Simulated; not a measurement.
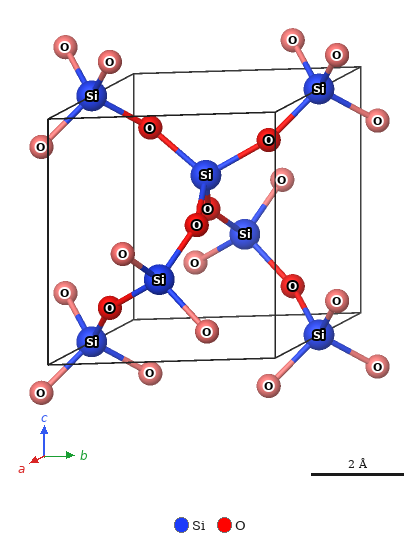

**Figure 1.** The input geometry (ball-and-stick view of the cell of the calculation, seen slightly off an axis; neighbours outside the cell are drawn fainter). An atom can appear more than once, as a periodic image.

SiO₂: geometry relaxation (part 1 of 3)

System: SiO₂ (9 atoms in the cell).
Method: DFT LDA, scalar-relativistic, plane waves, PAW, no spin polarisation.

The structure derives from a Materials Project entry. It belongs to a series of runs on one base structure; here: mode 1 (-73.3 1/cm) frozen in at 0.15 A; cell and atoms relaxed.

## What the program printed
```
Engine: dft, aarch64-unknown-linux-gnu
Pseudopotentials: kind: paw
Pseudopotential: Si, paw, valence charge 4, recommended cutoff 420 eV (normal), Si.paw
Pseudopotential: O, paw, valence charge 6, recommended cutoff 420 eV (normal), O.paw
Functional definition: SPW92
  exchange = slater_x
  correlation = pw_c
Crystal: 9 atoms, lattice volume = 121.475 Å³
Basis set: ecut = 420 eV, 2413 PW (Γ)
Bands: 33, of which v1, the nominal top of the filled ones, is band 24 counted from 1 (23 counted from 0)
Symmetry: 6 space group operations
Space group: P3121 (ITA 152), of the structure as read, at distance tolerance 5.0e-5 Å
k-points: 24 of 144 (time reversal used)
Non-local potential: Si, projectors of the file, l = 0: 2, l = 1: 2, l = 2: 2
Non-local potential: O, projectors of the file, l = 0: 2, l = 1: 2, l = 2: 1
PAW form: soft (Blöchl's): semilocal exchange-correlation on the pseudo side does not see the compensation charge
PAW frozen core: Si, regenerated for the run's functional, and the local potential with it (the file was generated under x = pbe(κ = 0.804, μ = 0.2195149727645171), c = pbe(β = 0.06672455060314922))
PAW frozen core: O, regenerated for the run's functional, and the local potential with it (the file was generated under x = pbe(κ = 0.804, μ = 0.2195149727645171), c = pbe(β = 0.06672455060314922))
PAW one-centre angular grid: Si, 110 points (default); XC on 64 Gauss nodes
PAW one-centre angular grid: O, 110 points (default); XC on 64 Gauss nodes
Initial density: superposition of atomic densities (neutral atoms: chi_scale 0, normalization atom), corrected by the library's trained network
Initial wavefunctions: pseudopotential atomic-orbital guess
Functional: x = slater, c = lda
SCF iter   1: F=—  HF=-5168.116917 eV  |F-HF|=—  |Δ(HF+E_count)|=         —  Δρ=1.36e-2  dr2=2.04e-1  ethr=1.77e-3  ⟨swp⟩=6.8  Hψ=4382  notcnv=0  defer=14
preconditioner: auto → Resta (q_TF=auto, 2.337 Å⁻¹)  ε∞=3.0  [insulator: Δε(μ)=5.319 eV  Ē_g=16.408 eV  σ=0.050 eV  W_gap=1.00  n_scr=22 (ndim 8)  ℏωp=23.3 eV  f_vac=0.182  D(μ)=0.00/eV (n_scr^D=0)  ε∞_Penn≈3.0]
SCF iter   2: F=—  HF=-5168.058881 eV  |F-HF|=—  |Δ(HF+E_count)|=   5.80e-2  Δρ=3.60e-3  dr2=5.65e-3  ethr=4.25e-4  ⟨swp⟩=2.2  Hψ=1562  notcnv=0  defer=48
SCF iter   3: F=—  HF=-5168.057345 eV  |F-HF|=—  |Δ(HF+E_count)|=   1.54e-3  Δρ=1.65e-3  dr2=2.01e-3  ethr=1.18e-5  ⟨swp⟩=2.5  Hψ=1214  notcnv=0  defer=48
SCF iter   4: F=—  HF=-5168.056740 eV  |F-HF|=—  |Δ(HF+E_count)|=   6.04e-4  Δρ=1.39e-4  dr2=3.40e-5  ethr=4.20e-6  ⟨swp⟩=2.0  Hψ=1211  notcnv=0  defer=48
SCF iter   5: F=—  HF=-5168.056755 eV  |F-HF|=—  |Δ(HF+E_count)|=   1.44e-5  Δρ=2.71e-5  dr2=8.81e-7  ethr=7.08e-8  ⟨swp⟩=2.7  Hψ=1336  notcnv=0  defer=48
SCF iter   6: F=-5168.056755 eV  HF=-5168.056755 eV  |F-HF|=2.01e-8  |Δ(HF+E_count)|=   4.49e-7  Δρ=4.31e-6  dr2=1.58e-8  ethr=2.08e-10  ⟨swp⟩=12.3  Hψ=3908  notcnv=0
SCF 1 converged in 6 iterations: F = -5168.056755 eV  dr2 = 1.58e-8
  greatest PAW one-centre occupation: 0.856 electrons in one spin orbital (limit 2), on the O atom at site 8 (counted from 0), in its partial waves of l = 0
relax step   1: F+E_penalty+E_count = -5168.05675531 eV  Δ(F+E_penalty+E_count) = +0.000e0 eV  max|allowed force component| = 6.584e-2 eV/Å  Δτ_max = 0.0000 Å  P = -1.873 GPa  Ω = 121.475 Å³  (6 SCF iters, dr2 threshold 1.00e-7 eV, accepted)
Crystal: 9 atoms, lattice volume = 120.838 Å³
Initial density: handed on by an earlier stage of this run
Initial wavefunctions: those handed on with the density
iter 1 solved again at ethr=3.56e-6 eV; its pass at ethr=3.10e-3 eV (dr2=1.71e-3 eV) is discarded
SCF iter   1: F=—  HF=-5168.066162 eV  |F-HF|=—  |Δ(HF+E_count)|=         —  Δρ=1.17e-3  dr2=1.45e-3  ethr=3.56e-6  ⟨swp⟩=3.2  Hψ=3579  notcnv=0
preconditioner: auto → Resta (q_TF=auto, 2.339 Å⁻¹)  ε∞=3.0  [insulator: Δε(μ)=5.532 eV  Ē_g=16.594 eV  σ=0.050 eV  W_gap=1.00  n_scr=22 (ndim 8)  ℏωp=23.4 eV  f_vac=0.162  D(μ)=0.00/eV (n_scr^D=0)  ε∞_Penn≈3.0]
SCF iter   2: F=—  HF=-5168.065700 eV  |F-HF|=—  |Δ(HF+E_count)|=   4.62e-4  Δρ=4.09e-4  dr2=1.47e-4  ethr=3.03e-6  ⟨swp⟩=2.0  Hψ=1224  notcnv=0
SCF iter   3: F=—  HF=-5168.065653 eV  |F-HF|=—  |Δ(HF+E_count)|=   4.71e-5  Δρ=1.78e-4  dr2=4.04e-5  ethr=3.07e-7  ⟨swp⟩=2.0  Hψ=1115  notcnv=0
SCF iter   4: F=-5168.065640 eV  HF=-5168.065640 eV  |F-HF|=2.52e-7  |Δ(HF+E_count)|=   1.34e-5  Δρ=2.49e-5  dr2=7.58e-7  ethr=1.87e-9  ⟨swp⟩=6.8  Hψ=4644  notcnv=0
SCF 2 converged in 4 iterations: F = -5168.065640 eV  dr2 = 7.58e-7
  greatest PAW one-centre occupation: 0.857 electrons in one spin orbital (limit 2), on the O atom at site 7 (counted from 0), in its partial waves of l = 0
relax step   2: F+E_penalty+E_count = -5168.06564005 eV  Δ(F+E_penalty+E_count) = -8.885e-3 eV  max|allowed force component| = 3.548e-2 eV/Å  Δτ_max = 0.0024 Å  P = -0.961 GPa  Ω = 120.838 Å³  energy of the carried Pulay correction = +3.107e-3 eV  (4 SCF iters, dr2 threshold 9.00e-7 eV, accepted)
Crystal: 9 atoms, lattice volume = 120.047 Å³
Basis set: ecut = 420 eV, 2365 PW (Γ)
iter 1 solved again at ethr=5.63e-6 eV; its pass at ethr=3.10e-3 eV (dr2=2.70e-3 eV) is discarded
SCF iter   1: F=—  HF=-5168.073243 eV  |F-HF|=—  |Δ(HF+E_count)|=         —  Δρ=1.51e-3  dr2=2.32e-3  ethr=5.63e-6  ⟨swp⟩=3.0  Hψ=3815  notcnv=0
preconditioner: auto → Resta (q_TF=auto, 2.342 Å⁻¹)  ε∞=3.0  [insulator: Δε(μ)=5.567 eV  Ē_g=16.650 eV  σ=0.050 eV  W_gap=1.00  n_scr=22 (ndim 8)  ℏωp=23.5 eV  f_vac=0.159  D(μ)=0.00/eV (n_scr^D=0)  ε∞_Penn≈3.0]
SCF iter   2: F=—  HF=-5168.072528 eV  |F-HF|=—  |Δ(HF+E_count)|=   7.15e-4  Δρ=5.73e-4  dr2=2.67e-4  ethr=4.82e-6  ⟨swp⟩=2.0  Hψ=1221  notcnv=0
SCF iter   3: F=—  HF=-5168.072447 eV  |F-HF|=—  |Δ(HF+E_count)|=   8.12e-5  Δρ=2.45e-4  dr2=6.81e-5  ethr=5.56e-7  ⟨swp⟩=1.9  Hψ=1072  notcnv=0
SCF iter   4: F=—  HF=-5168.072428 eV  |F-HF|=—  |Δ(HF+E_count)|=   1.89e-5  Δρ=3.41e-5  dr2=1.28e-6  ethr=1.42e-7  ⟨swp⟩=2.1  Hψ=1371  notcnv=0
SCF iter   5: F=-5168.072428 eV  HF=-5168.072428 eV  |F-HF|=1.76e-8  |Δ(HF+E_count)|=   5.55e-7  Δρ=4.72e-6  dr2=2.64e-8  ethr=1.87e-9  ⟨swp⟩=7.8  Hψ=3597  notcnv=0
SCF 3 converged in 5 iterations: F = -5168.072428 eV  dr2 = 2.64e-8
  greatest PAW one-centre occupation: 0.857 electrons in one spin orbital (limit 2), on the O atom at site 8 (counted from 0), in its partial waves of l = 0
relax step   3: F+E_penalty+E_count = -5168.07242830 eV  Δ(F+E_penalty+E_count) = -6.788e-3 eV  max|allowed force component| = 4.669e-2 eV/Å  Δτ_max = 0.0046 Å  P = +0.137 GPa  Ω = 120.047 Å³  energy of the carried Pulay correction = +6.980e-3 eV  (5 SCF iters, dr2 threshold 9.00e-7 eV, accepted)
Crystal: 9 atoms, lattice volume = 117.494 Å³
Basis set: ecut = 420 eV, 2305 PW (Γ)
iter 1 solved again at ethr=3.14e-4 eV; its pass at ethr=3.10e-3 eV (dr2=1.51e-1 eV) is discarded
SCF iter   1: F=—  HF=-5168.164077 eV  |F-HF|=—  |Δ(HF+E_count)|=         —  Δρ=1.42e-2  dr2=1.53e-1  ethr=3.14e-4  ⟨swp⟩=2.1  Hψ=4562  notcnv=0
preconditioner: auto → Resta (q_TF=auto, 2.350 Å⁻¹)  ε∞=3.0  [insulator: Δε(μ)=5.664 eV  Ē_g=16.692 eV  σ=0.050 eV  W_gap=1.00  n_scr=22 (ndim 8)  ℏωp=23.7 eV  f_vac=0.131  D(μ)=0.00/eV (n_scr^D=0)  ε∞_Penn≈3.0]
SCF iter   2: F=—  HF=-5168.119880 eV  |F-HF|=—  |Δ(HF+E_count)|=   4.42e-2  Δρ=7.35e-3  dr2=3.75e-2  ethr=3.14e-4  ⟨swp⟩=3.0  Hψ=1435  notcnv=0
SCF iter   3: F=—  HF=-5168.108445 eV  |F-HF|=—  |Δ(HF+E_count)|=   1.14e-2  Δρ=1.97e-3  dr2=3.03e-3  ethr=7.82e-5  ⟨swp⟩=2.5  Hψ=1430  notcnv=0
SCF iter   4: F=—  HF=-5168.107684 eV  |F-HF|=—  |Δ(HF+E_count)|=   7.61e-4  Δρ=4.30e-4  dr2=1.14e-4  ethr=6.31e-6  ⟨swp⟩=2.0  Hψ=1229  notcnv=0
SCF iter   5: F=—  HF=-5168.107709 eV  |F-HF|=—  |Δ(HF+E_count)|=   2.50e-5  Δρ=6.94e-5  dr2=4.09e-6  ethr=2.37e-7  ⟨swp⟩=2.0  Hψ=1343  notcnv=0
SCF iter   6: F=-5168.107712 eV  HF=-5168.107712 eV  |F-HF|=3.56e-8  |Δ(HF+E_count)|=   3.34e-6  Δρ=6.08e-6  dr2=4.74e-8  ethr=2.84e-10  ⟨swp⟩=5.6  Hψ=4185  notcnv=0
SCF 4 converged in 6 iterations: F = -5168.107712 eV  dr2 = 4.74e-8
  greatest PAW one-centre occupation: 0.857 electrons in one spin orbital (limit 2), on the O atom at site 5 (counted from 0), in its partial waves of l = 0
relax step   4: F+E_penalty+E_count = -5168.10771206 eV  Δ(F+E_penalty+E_count) = -3.528e-2 eV  max|allowed force component| = 2.928e-1 eV/Å  Δτ_max = 0.0992 Å  P = +0.333 GPa  Ω = 117.494 Å³  energy of the carried Pulay correction = +1.966e-2 eV  (6 SCF iters, dr2 threshold 1.36e-7 eV, accepted)
Crystal: 9 atoms, lattice volume = 113.060 Å³
Basis set: ecut = 420 eV, 2209 PW (Γ)
iter 1 solved again at ethr=1.21e-3 eV; its pass at ethr=3.10e-3 eV (dr2=5.81e-1 eV) is discarded
SCF iter   1: F=—  HF=-5168.336698 eV  |F-HF|=—  |Δ(HF+E_count)|=         —  Δρ=2.77e-2  dr2=5.81e-1  ethr=1.21e-3  ⟨swp⟩=1.6  Hψ=4950  notcnv=0
preconditioner: auto → Resta (q_TF=auto, 2.365 Å⁻¹)  ε∞=3.1  [insulator: Δε(μ)=5.685 eV  Ē_g=16.541 eV  σ=0.050 eV  W_gap=1.00  n_scr=22 (ndim 8)  ℏωp=24.2 eV  f_vac=0.082  D(μ)=0.00/eV (n_scr^D=0)  ε∞_Penn≈3.1]
SCF iter   2: F=—  HF=-5168.163565 eV  |F-HF|=—  |Δ(HF+E_count)|=   1.73e-1  Δρ=1.42e-2  dr2=1.43e-1  ethr=1.21e-3  ⟨swp⟩=3.0  Hψ=1438  notcnv=0
SCF iter   3: F=—  HF=-5168.117491 eV  |F-HF|=—  |Δ(HF+E_count)|=   4.61e-2  Δρ=3.56e-3  dr2=9.82e-3  ethr=2.98e-4  ⟨swp⟩=2.9  Hψ=1377  notcnv=0
SCF iter   4: F=—  HF=-5168.115207 eV  |F-HF|=—  |Δ(HF+E_count)|=   2.28e-3  Δρ=8.56e-4  dr2=5.08e-4  ethr=2.05e-5  ⟨swp⟩=2.0  Hψ=1231  notcnv=0
SCF iter   5: F=—  HF=-5168.115252 eV  |F-HF|=—  |Δ(HF+E_count)|=   4.53e-5  Δρ=1.50e-4  dr2=2.42e-5  ethr=1.06e-6  ⟨swp⟩=2.0  Hψ=1342  notcnv=0
SCF iter   6: F=-5168.115265 eV  HF=-5168.115265 eV  |F-HF|=1.61e-7  |Δ(HF+E_count)|=   1.27e-5  Δρ=1.57e-5  dr2=3.79e-7  ethr=1.87e-9  ⟨swp⟩=5.5  Hψ=4071  notcnv=0
SCF 5 converged in 6 iterations: F = -5168.115265 eV  dr2 = 3.79e-7
relax step   5: F+E_penalty+E_count = -5168.11526502 eV  Δ(F+E_penalty+E_count) = -7.553e-3 eV  max|allowed force component| = 6.776e-1 eV/Å  Δτ_max = 0.1980 Å  P = -4.385 GPa  Ω = 113.060 Å³  energy of the carried Pulay correction = +4.235e-2 eV  (6 SCF iters, dr2 threshold 9.00e-7 eV, rejected (line search))
Crystal: 9 atoms, lattice volume = 114.570 Å³
iter 1 solved again at ethr=3.33e-4 eV; its pass at ethr=3.10e-3 eV (dr2=1.60e-1 eV) is discarded
SCF iter   1: F=—  HF=-5168.221389 eV  |F-HF|=—  |Δ(HF+E_count)|=         —  Δρ=1.52e-2  dr2=1.63e-1  ethr=3.33e-4  ⟨swp⟩=1.8  Hψ=4526  notcnv=0
preconditioner: auto → Resta (q_TF=auto, 2.360 Å⁻¹)  ε∞=3.1  [insulator: Δε(μ)=5.773 eV  Ē_g=16.734 eV  σ=0.050 eV  W_gap=1.00  n_scr=22 (ndim 8)  ℏωp=24.0 eV  f_vac=0.106  D(μ)=0.00/eV (n_scr^D=0)  ε∞_Penn≈3.1]
SCF iter   2: F=—  HF=-5168.174011 eV  |F-HF|=—  |Δ(HF+E_count)|=   4.74e-2  Δρ=7.71e-3  dr2=4.27e-2  ethr=3.33e-4  ⟨swp⟩=3.0  Hψ=1408  notcnv=0
SCF iter   3: F=—  HF=-5168.160452 eV  |F-HF|=—  |Δ(HF+E_count)|=   1.36e-2  Δρ=2.06e-3  dr2=3.26e-3  ethr=8.89e-5  ⟨swp⟩=2.0  Hψ=1439  notcnv=0
SCF iter   4: F=—  HF=-5168.159578 eV  |F-HF|=—  |Δ(HF+E_count)|=   8.74e-4  Δρ=4.35e-4  dr2=1.55e-4  ethr=6.79e-6  ⟨swp⟩=2.0  Hψ=1229  notcnv=0
SCF iter   5: F=—  HF=-5168.159604 eV  |F-HF|=—  |Δ(HF+E_count)|=   2.62e-5  Δρ=7.85e-5  dr2=8.48e-6  ethr=3.23e-7  ⟨swp⟩=2.0  Hψ=1348  notcnv=0
SCF iter   6: F=—  HF=-5168.159611 eV  |F-HF|=—  |Δ(HF+E_count)|=   7.66e-6  Δρ=1.03e-5  dr2=1.54e-7  ethr=1.77e-8  ⟨swp⟩=2.0  Hψ=1109  notcnv=0
SCF iter   7: F=—  HF=-5168.159610 eV  |F-HF|=—  |Δ(HF+E_count)|=   1.85e-6  Δρ=1.86e-6  dr2=4.22e-9  ethr=3.20e-10  ⟨swp⟩=2.8  Hψ=1461  notcnv=0
SCF iter   8: F=-5168.159610 eV  HF=-5168.159610 eV  |F-HF|=5.09e-11  |Δ(HF+E_count)|=   4.18e-9  Δρ=2.84e-7  dr2=8.12e-11  ethr=1.00e-12  ⟨swp⟩=7.4  Hψ=3683  notcnv=0
SCF 6 converged in 8 iterations: F = -5168.159610 eV  dr2 = 8.12e-11
relax step   6: F+E_penalty+E_count = -5168.15960961 eV  Δ(F+E_penalty+E_count) = -5.190e-2 eV  max|allowed force component| = 1.961e-1 eV/Å  Δτ_max = 0.0990 Å  P = +0.100 GPa  Ω = 114.570 Å³  energy of the carried Pulay correction = +3.453e-2 eV  (8 SCF iters, accepted)
Crystal: 9 atoms, lattice volume = 111.857 Å³
Basis set: ecut = 420 eV, 2171 PW (Γ)
iter 1 solved again at ethr=2.84e-4 eV; its pass at ethr=3.10e-3 eV (dr2=1.36e-1 eV) is discarded
SCF iter   1: F=—  HF=-5168.239735 eV  |F-HF|=—  |Δ(HF+E_count)|=         —  Δρ=1.33e-2  dr2=1.37e-1  ethr=2.84e-4  ⟨swp⟩=2.2  Hψ=4563  notcnv=0
preconditioner: auto → Resta (q_TF=auto, 2.369 Å⁻¹)  ε∞=3.1  [insulator: Δε(μ)=5.755 eV  Ē_g=16.670 eV  σ=0.050 eV  W_gap=1.00  n_scr=22 (ndim 8)  ℏωp=24.3 eV  f_vac=0.085  D(μ)=0.00/eV (n_scr^D=0)  ε∞_Penn≈3.1]
SCF iter   2: F=—  HF=-5168.197654 eV  |F-HF|=—  |Δ(HF+E_count)|=   4.21e-2  Δρ=6.86e-3  dr2=3.44e-2  ethr=2.84e-4  ⟨swp⟩=3.1  Hψ=1442  notcnv=0
SCF iter   3: F=—  HF=-5168.185636 eV  |F-HF|=—  |Δ(HF+E_count)|=   1.20e-2  Δρ=1.49e-3  dr2=1.69e-3  ethr=7.17e-5  ⟨swp⟩=2.1  Hψ=1298  notcnv=0
SCF iter   4: F=—  HF=-5168.185272 eV  |F-HF|=—  |Δ(HF+E_count)|=   3.64e-4  Δρ=3.98e-4  dr2=1.15e-4  ethr=3.53e-6  ⟨swp⟩=2.0  Hψ=1241  notcnv=0
SCF iter   5: F=—  HF=-5168.185274 eV  |F-HF|=—  |Δ(HF+E_count)|=   2.70e-6  Δρ=7.82e-5  dr2=6.59e-6  ethr=2.40e-7  ⟨swp⟩=2.3  Hψ=1358  notcnv=0
SCF iter   6: F=-5168.185277 eV  HF=-5168.185277 eV  |F-HF|=2.68e-8  |Δ(HF+E_count)|=   2.70e-6  Δρ=7.87e-6  dr2=1.05e-7  ethr=1.87e-9  ⟨swp⟩=7.1  Hψ=3634  notcnv=0
SCF 7 converged in 6 iterations: F = -5168.185277 eV  dr2 = 1.05e-7
relax step   7: F+E_penalty+E_count = -5168.18527722 eV  Δ(F+E_penalty+E_count) = -2.567e-2 eV  max|allowed force component| = 8.331e-2 eV/Å  Δτ_max = 0.0970 Å  P = -1.477 GPa  Ω = 111.857 Å³  energy of the carried Pulay correction = +4.866e-2 eV  (6 SCF iters, dr2 threshold 9.00e-7 eV, accepted)
Crystal: 9 atoms, lattice volume = 111.790 Å³
Basis set: ecut = 420 eV, 2173 PW (Γ)
iter 1 solved again at ethr=1.16e-5 eV; its pass at ethr=3.10e-3 eV (dr2=5.55e-3 eV) is discarded
```

Cost: the LDA cell relaxation behind this (9 atoms in its input) took 54 s of wall time on 2 threads of Arm Neoverse V2, with a peak memory of 0.36 GiB. Command: `dft run input.yaml --threads 2 --pin off --max-ram 5120MiB --backend cpu --events-out ev --progress --plain --runs-dir out`. The host was shared, and the program was a development build.
